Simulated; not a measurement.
# InP (F-43m): a many-body input that goes wrong, and its mend

Aim: the G0W0 gap of InP (F-43m). The first input has a fault.

Method: G0W0 on PBE, plane waves, PAW; PAW set soft_1.

## Step 1: The starting structure

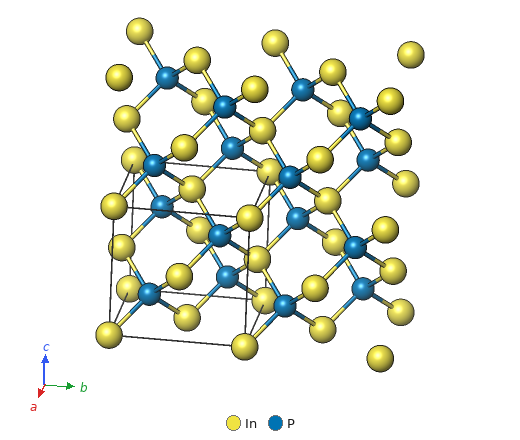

The starting structure, seen slightly off an axis (indium yellow, phosphorus blue). 1×2×2 cells are drawn. This picture shows the conventional cell, with its axes. Bonds to atoms that aren't drawn are left out. Some periodic images of atoms are drawn too.

The cell and positions come from the Crystallography Open Database and are kept as given unless a step says otherwise.

## Step 2: First try

input.yaml

```yaml
crystal:
  lattice:
    - [0.0, 2.93435, 2.93435]
    - [2.93435, 0.0, 2.93435]
    - [2.93435, 2.93435, 0.0]
  atoms:
    - { symbol: In, position: [0.0, 0.0, 0.0] }
    - { symbol: P, position: [0.25, 0.25, 0.25] }
kpoints:
  mp_grid: { grid: [4, 4, 4] }
hamiltonian:
  xc: pbe
  pseudopotentials: { kind: paw, paw: { folder: soft_1 } }
scf:
  occupations: { method: fixed }
gw:
  n_empty_bands: 82
  ecut_chi: 10
  qp_bands: [v2, c2]
  qp_kpoints: band_edges
  screening: { model: contour_deformation }
```

Launch:

```bash
$ dft run input.yaml --threads 3 --pin off --max-ram 92160MiB --backend cuda --events-out ev --progress --plain --runs-dir out --devices 1 --max-vram 13GiB
```

Numbers of over 12 decimals in the logs are rounded to 6 here.

Log:

```text
GPUs: using 1 of 1 available (devices: 1).
Engine: dft, x86_64-unknown-linux-gnu
Pseudopotentials: kind: paw
Pseudopotential: In, paw, valence charge 13, recommended cutoff 420 eV (normal), soft_1/In.paw
Pseudopotential: P, paw, valence charge 5, recommended cutoff 420 eV (normal), soft_1/P.paw
Functional definition: PBE
  parameter kappa = 0.804
  parameter beta = 0.066725
  exchange = pbe_x(kappa = kappa, mu = beta*pi^2/3)
  correlation = pbe_c(beta = beta)
device memory: the entry about to start is reckoned to put 0.8 GiB on a device that reports 38.5 GiB free (of which the cap on the GPU budget leaves the run 13.0 GiB)
GPU FFT provider: cuFFT
GPU libraries: cuBLAS 13.8.2, cuFFT 12.4.0, cuSOLVER 12.3.4
Crystal: 2 atoms, lattice volume = 50.532 Å³
Basis set: ecut = 420 eV, 965 PW (Γ)
Bands: 13, of which v1, the nominal top of the filled ones, is band 9 counted from 1 (8 counted from 0)
Symmetry: 24 space group operations
Space group: F-43m (ITA 216), of the structure as read, at distance tolerance 3.7e-5 Å
k-points: 8 of 64 (time reversal used)
Non-local potential: In, projectors of the file, l = 0: 2, l = 1: 2, l = 2: 2, l = 3: 1
Non-local potential: P, projectors of the file, l = 0: 2, l = 1: 2, l = 2: 1
PAW form: soft (Blöchl's): semilocal exchange-correlation on the pseudo side does not see the compensation charge
PAW one-centre angular grid: In, 590 points (default); XC on 64 Gauss nodes
PAW one-centre angular grid: P, 110 points (default); XC on 64 Gauss nodes
Initial density: superposition of atomic densities (chi_scale 0.1, normalization cell, long waves kept (reshape's long-wave potential 0.00 eV rms))
Initial wavefunctions: pseudopotential atomic-orbital guess
GPU buffer pool allocated for 27000 grid points (all kernels)
GPU transforms: local potential and band sums: pruned to the plane-wave sphere, on 27×27×27
Functional: x = pbe(κ = 0.804, μ = 0.219515), c = pbe(β = 0.066725)
SCF iter   1: F=—  HF=-6354.195331 eV  |F-HF|=—  |Δ(HF+E_count)|=         —  Δρ=3.59e-2  dr2=9.60e-1  ethr=3.10e-3  ⟨swp⟩=5.0  Hψ=565  notcnv=0  defer=11
preconditioner: auto → none  [insulator: Δε(μ)=0.973 eV  Ē_g=14.435 eV  n_scr=14 (ndim 8)  ℏωp=22.2 eV  f_vac=0.000  ε∞_Penn≈3.4]
SCF iter   2: F=—  HF=-6353.952275 eV  |F-HF|=—  |Δ(HF+E_count)|=   2.43e-1  Δρ=1.65e-2  dr2=9.73e-2  ethr=3.10e-3  ⟨swp⟩=3.1  Hψ=232  notcnv=0  defer=10
SCF iter   3: F=—  HF=-6353.943902 eV  |F-HF|=—  |Δ(HF+E_count)|=   8.37e-3  Δρ=6.57e-3  dr2=1.57e-2  ethr=5.41e-4  ⟨swp⟩=2.9  Hψ=181  notcnv=0  defer=12
SCF iter   4: F=—  HF=-6353.944594 eV  |F-HF|=—  |Δ(HF+E_count)|=   6.92e-4  Δρ=1.10e-3  dr2=4.30e-4  ethr=8.70e-5  ⟨swp⟩=3.6  Hψ=201  notcnv=0  defer=12
SCF iter   5: F=—  HF=-6353.944502 eV  |F-HF|=—  |Δ(HF+E_count)|=   9.29e-5  Δρ=2.34e-4  dr2=1.34e-5  ethr=2.39e-6  ⟨swp⟩=2.0  Hψ=196  notcnv=0  defer=12
SCF iter   6: F=—  HF=-6353.944518 eV  |F-HF|=—  |Δ(HF+E_count)|=   1.67e-5  Δρ=2.41e-5  dr2=2.07e-7  ethr=7.42e-8  ⟨swp⟩=2.1  Hψ=143  notcnv=0  defer=10
SCF iter   7: F=-6353.944518 eV  HF=-6353.944518 eV  |F-HF|=1.76e-9  |Δ(HF+E_count)|=   8.17e-8  Δρ=2.67e-6  dr2=3.45e-9  ethr=5.56e-10  ⟨swp⟩=6.1  Hψ=511  notcnv=0
SCF 1 converged in 7 iterations: F = -6353.944518 eV  dr2 = 3.45e-9
[...]
device memory: the entry about to start is reckoned to put 1.3 GiB on a device that reports 38.5 GiB free (of which the cap on the GPU budget leaves the run 13.0 GiB)
NSCF: frozen V_eff on 8 k-points
[...]
device memory: the entry about to start is reckoned to put 1.8 GiB on a device that reports 38.0 GiB free (of which the cap on the GPU budget leaves the run 13.0 GiB)
NSCF: frozen V_eff on 8 k-points
G₀W₀ screening: q 1/8
[... further progress lines ...]
device memory: the entry about to start is reckoned to put 0.3 GiB on a device that reports 39.3 GiB free (of which the cap on the GPU budget leaves the run 13.0 GiB)
NSCF: frozen V_eff on 1 k-points
SCF converged after 7 iterations
Free energy (F): -6353.944518 eV
Harris-Foulkes:  -6353.944518 eV  (|F-HF|=1.76e-9)
Internal energy: -6353.944518 eV  (E = F + TS)
E sigma→0 (E₀):  -6353.944518 eV
Fermi energy:    7.024351 eV
--- Per-component energies (eV) ---
  E_band       = -51.851010
  E_kinetic    = 288.184541
  E_local      = -1333.946846  (includes V_loc(G=0)·N_el)
  E_nonlocal   = 359.649910
  E_hartree    = 535.467426
  E_xc         = -215.485278
  E_vxc        = -150.017733  (∫ρ·V_xc dr)
  E_paw        = -4768.707758  (= ΣΔE_a)
  E_vpaw       = -286.655965  (= ΣTr[D̂ρ^β])
  E_aug_tail   = 0.000148  (compensation charges beyond the density's cutoff)
  E_ewald      = -1219.106662
  E_smearing   = -0.000000  (= −TS)
  E_closure    = 0.000000  (closes the sum)
  Σ components = -6353.944518   (vs F -6353.944518, Δ=0.00e0)
--- Band table (eV; the first three rows and the last of 8) ---
  k-point 0: bands = [... 5 lower, -4.4707, 7.0244, 7.0244, 7.0244, 7.7032, 11.0824, 11.0824, 11.0824]
  k-point 1: bands = [... 5 lower, -3.7977, 3.5794, 6.4669, 6.4669, 8.7915, 11.7822, 11.7822, 12.3239]
  k-point 2: bands = [... 5 lower, -2.7550, 1.2952, 6.0530, 6.0530, 8.4970, 11.8028, 11.8028, 14.1069]
  k-point 7: bands = [... 5 lower, -2.0233, 1.4178, 4.0771, 4.1163, 11.2988, 11.3753, 12.5556, 13.2142]
--- G₀W₀: contour deformation, 7 samples at zero and on the imaginary axis and 2 off it, 64 q-points, 82 empty bands' worth ---
  eigenvalues of the whole cell's RPA ε∞ on this k-mesh (on a slab, of 1 + 4πα/V) = 49.7327, 49.7327, 49.7327; static W/v taken at q = 0 is 0.020108
  bands read: the sum over 91 bands ends inside a degenerate multiplet in 1 slot, whose members it reads at an even weight; the widest, k=0: bands 91 to 93 (counted from 1) at 1/3 each
  gw.qp_kpoints: band_edges: 6 of 8 stored k-points solved, in 1 pass; an edge of the gap read off the rows below is read off those points alone
    valence top: of the k-points left out ik 5 came nearest to being solved in a further pass, in band 9 (counted from 1, as in the quasiparticle table): it holds the edge there only if its correction is more favourable than any solved in that band by at least 1.026 eV; those differ by 0.284 eV
    conduction bottom: of the k-points left out ik 4 came nearest to being solved in a further pass, in band 10 (counted from 1, as in the quasiparticle table): it holds the edge there only if its correction is more favourable than any solved in that band by at least 1.339 eV; those differ by 0.521 eV
  `?` marks the rows in doubt; gw_qp.tsv's column doubts and the gw_qp event give each row's grounds
    ik  band        ε_KS         Σx   Σc(E_QP)       V_xc       Z   E_QP_lin       E_QP  E_QP is
     0     8      7.0244   -16.9005     2.1505   -15.0680  0.7778     7.3390     7.3423  root
     0     9      7.0244   -16.9005     2.1505   -15.0680  0.7778     7.3390     7.3423  root
     0    10      7.7032    -9.9811    -3.3115   -14.0723  0.7865     8.5309     8.4830  root
     0    11     11.0824    -7.0394    -3.7309   -11.5529  0.7697    11.9170    11.8651  root
     1     8      6.4669   -16.4446     2.2845   -14.4281  0.7733     6.7324     6.7349  root
     1     9      6.4669   -16.4446     2.2845   -14.4281  0.7733     6.7324     6.7349  root
     1    10      8.7915    -8.8168    -3.3978   -12.9997  0.7819     9.6263     9.5767  root
     1    11     11.7822    -7.0653    -3.9341   -11.7924  0.7648    12.6284    12.5753  root
     2     8      6.0530   -16.2776     2.4500   -14.0610  0.7691     6.2845     6.2865  root
     2     9      6.0530   -16.2776     2.4500   -14.0610  0.7691     6.2845     6.2865  root
     2    10      8.4970    -8.7752    -3.3543   -12.8728  0.7837     9.2822     9.2403  root
     2    11     11.8028    -6.6802    -3.9829   -11.3294  0.7599    12.5224    12.4689  root
     3     8      5.6150   -15.8674     2.4978   -13.5396  0.7636     5.7840     5.7851  root
     3     9      5.6150   -15.8674     2.4978   -13.5396  0.7636     5.7840     5.7851  root
[...]
6    10      8.7683    -6.4347    -3.3846   -10.0832  0.7847     9.0354     9.0321  root
     6    11      9.2746    -7.7438    -3.4695   -11.8226  0.7801     9.9148     9.8839  root
     7     8      4.0771   -15.3071     2.9485   -12.3513  0.7358     4.0697     4.0697  root
     7     9      4.1163   -14.6256     2.8391   -11.8208  0.7374     4.1505     4.1506  root
     7    10     11.2988    -6.9539    -3.7898   -11.2150  0.7691    11.7841    11.7700  root
     7    11     11.3753    -9.0184    -3.8285   -14.1990  0.7556    12.5888    12.7275  root ?
```

Wall time 10 s (1 × NVIDIA H100 80GB HBM3 (shared by 6 runs) with 3 threads of AMD EPYC 7R13 (Zen 3), shared host); peak memory 1 GiB; 7.8 s of CPU time.

**What went wrong?**

The run ended normally, though the input holds a fault or crude settings.

The fault: screening cutoff of 10 eV. Nearly all local fields and short-range correlation are left out.

It printed a gap of 1.14 eV, which is an artefact of the settings.

## Step 3: A better input

G0W0 replaces the xc potential by the self-energy, built once from these orbitals. Only a window of levels is corrected, while the sums run over the empty bands that the input names. This step takes PAW set soft_1 files.

input.yaml, as its differences from that of step 2:

```diff
@@ -16,4 +16,4 @@
 gw:
-  n_empty_bands: 82
-  ecut_chi: 10
+  n_empty_bands: 150
+  ecut_chi: 120
   qp_bands: [v2, c2]
```

Log:

```text
GPUs: using 1 of 1 available (devices: 1).
[...]
GPU FFT provider: cuFFT
GPU libraries: cuBLAS 13.8.2, cuFFT 12.4.0, cuSOLVER 12.3.4
Crystal: 2 atoms, lattice volume = 50.532 Å³
Basis set: ecut = 420 eV, 965 PW (Γ)
Bands: 13, of which v1, the nominal top of the filled ones, is band 9 counted from 1 (8 counted from 0)
[... 1 set-up line as in the run before ...]
[...]
k-points: 8 of 64 (time reversal used)
[...]
GPU buffer pool allocated for 27000 grid points (all kernels)
[...]
SCF iter   1: F=—  HF=-6354.195331 eV  |F-HF|=—  |Δ(HF+E_count)|=         —  Δρ=3.59e-2  dr2=9.60e-1  ethr=3.10e-3  ⟨swp⟩=5.0  Hψ=565  notcnv=0  defer=11
[...]
SCF iter   7: F=-6353.944518 eV  HF=-6353.944518 eV  |F-HF|=1.76e-9  |Δ(HF+E_count)|=   8.17e-8  Δρ=2.67e-6  dr2=3.45e-9  ethr=5.56e-10  ⟨swp⟩=6.1  Hψ=511  notcnv=0
SCF 1 converged in 7 iterations: F = -6353.944518 eV  dr2 = 3.45e-9
[...]
0     8      7.0244   -16.9005     1.4222   -15.0680  0.7331     6.6051     6.6141  root
     0     9      7.0244   -16.9005     1.4222   -15.0680  0.7331     6.6051     6.6141  root
     0    10      7.7032    -9.9811    -4.0022   -14.0723  0.7533     7.7926     7.7923  root
     0    11     11.0824    -7.0394    -4.4189   -11.5529  0.7453    11.1774    11.1770  root
     1     8      6.4669   -16.4446     1.5758   -14.4281  0.7310     6.0150     6.0262  root
     1     9      6.4669   -16.4446     1.5758   -14.4281  0.7310     6.0150     6.0262  root
     1    10      8.7915    -8.8168    -4.1024   -12.9997  0.7523     8.8723     8.8721  root
     1    11     11.7822    -7.0653    -4.6248   -11.7924  0.7407    11.8849    11.8845  root
[...]
7     8      4.0771   -15.3071     2.4184   -12.3513  0.6999     3.5199     3.5395  root
     7     9      4.1163   -14.6256     2.2815   -11.8208  0.7029     3.5715     3.5929  root
     7    10     11.2988    -6.9539    -4.3167   -11.2150  0.7400    11.2432    11.2430  root
     7    11     11.3753    -9.0184    -4.9426   -14.1990  0.7165    11.6160    11.6133  root
[key lines of the parts left out:]
SCF converged after 7 iterations
Free energy (F): -6353.944518 eV
Fermi energy:    7.024351 eV
```

Run time: 11 s. Hardware: 1 × NVIDIA H100 80GB HBM3 (shared by 6 runs) with 3 threads; peak memory 1.1 GiB; 9.8 s of CPU time.

Numbers from this step:

* bands summed: 159
* RPA ε∞ on this mesh (eigenvalues): 47.15, 47.15, 47.15
* plane waves in the screening matrix: 169
* q-points in the mesh: 64
* G0W0 gap on the mesh: 1.178 eV
* k of the valence top: 0, 0, 0
* k of the conduction bottom: 0, 0, 0
* starting gap on the mesh: 0.6788 eV
* Z at the valence top: 0.7331
* Z at the conduction bottom: 0.7533
* least direct G0W0 gap on the computed points: 1.178 eV

The gap on the mesh goes from 0.68 eV to 1.18 eV, a correction of +0.50 eV. Between the two edge states, bare exchange in place of the xc potential would open the gap by 5.92 eV, and correlation takes back 5.42 eV.

## Step 4: Outcome

| Item | Value |
| --- | --- |
| first try | converged after 10 s |
| better run | G0W0 gap on the mesh 1.18 eV (4×4×4 mesh, 150 empty bands, screening to 120 eV, PAW set soft_1 files) |

The second run differs in: empty bands and screening cutoff (eV). Bands and cutoff are finite, so the gap is not at the basis limit. The miss can reach some tenths of an eV and take either sign; the mesh is an error of its own. The 4×4×4 mesh is coarse for this cell (its supercell is 17 Å along the shortest edge). The RPA ε∞ on it, from the PBE start, is 47.15; such meshes misread the long-range screening, most where the gap is narrow. The RPA ε∞ on this mesh reaches over 25; with a narrow direct gap a coarse mesh can overstate it, and the correction is then too small. The many-body steps are scalar-relativistic: spin-orbit coupling is not in them.

[Paths, hosts, dates, memory and timing lines, banners, echoed tables and standing remarks are left out of the program output.]

[Logs are printed without paths, hosts, clocks, repeated set-up lines and the standing remarks that a program may print on its own settings, such as how far it seeks lower states.]

[Runs of the session that timed out or met a known fault of the program may be left out.]

[Cells called generated may have been cut or substituted from an entry of the Crystallography Open Database or the Materials Project.]

[Hosts, paths, dates, database ids (printed as entryN), source tags and the programs' standing remarks are cut or masked in the printed files.]
